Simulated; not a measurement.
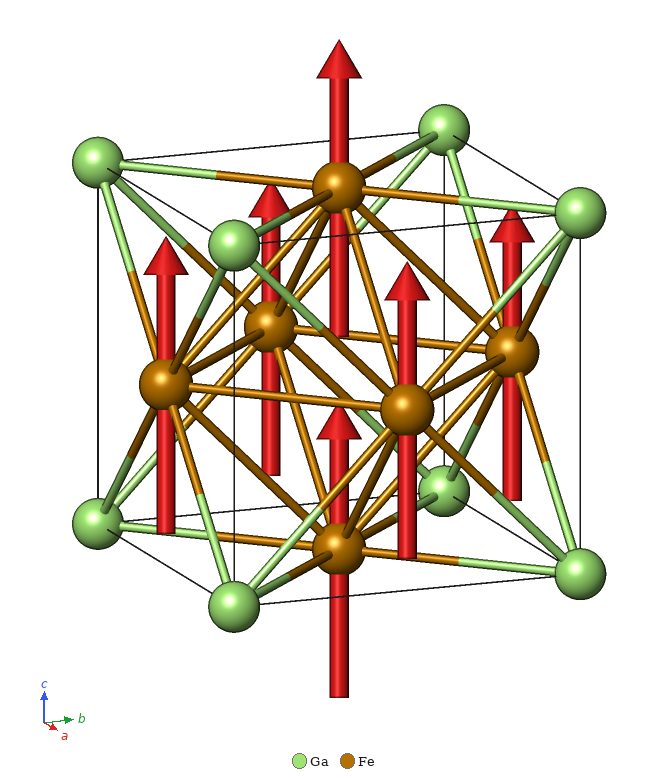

The crystal in a ball-and-stick representation, seen slightly off an axis. Thin lines show the simulation cell, with boundary atoms drawn in all their periodic places. Arrows are the site magnetic moments above 0.25 μB; longer means larger, and red and blue are up and down (without spin-orbit coupling the axis itself is arbitrary).

This is the state reached for GaFe3. Results below were computed with an electronic-structure code, DFT PBE, scalar-relativistic, plane waves, PAW; the settings were plane-wave cutoff 420 eV, a 12×12×12 mesh of k-points, Gaussian smearing of 0.1 eV, collinear spins.

Q: What order do the moments form, and how large are they?

A: Ferromagnetic (within this cell). Site moments: 3 Fe +2.4 μB. The net spin moment of the whole cell is 7.0 μB.

The model was built from a structure listed in the Materials Project, with elements exchanged, so it need not be a known form of the compound. What is shown is the relaxed result from DFT PBE, scalar-relativistic, plane waves, PAW.

Time and hardware: the PBE cell relaxation behind this (4 atoms in its input) took 2.1 min (wall time) on one thread of Arm Neoverse V1, with a peak memory of 0.55 GiB. The host was shared, and the program was a development build.
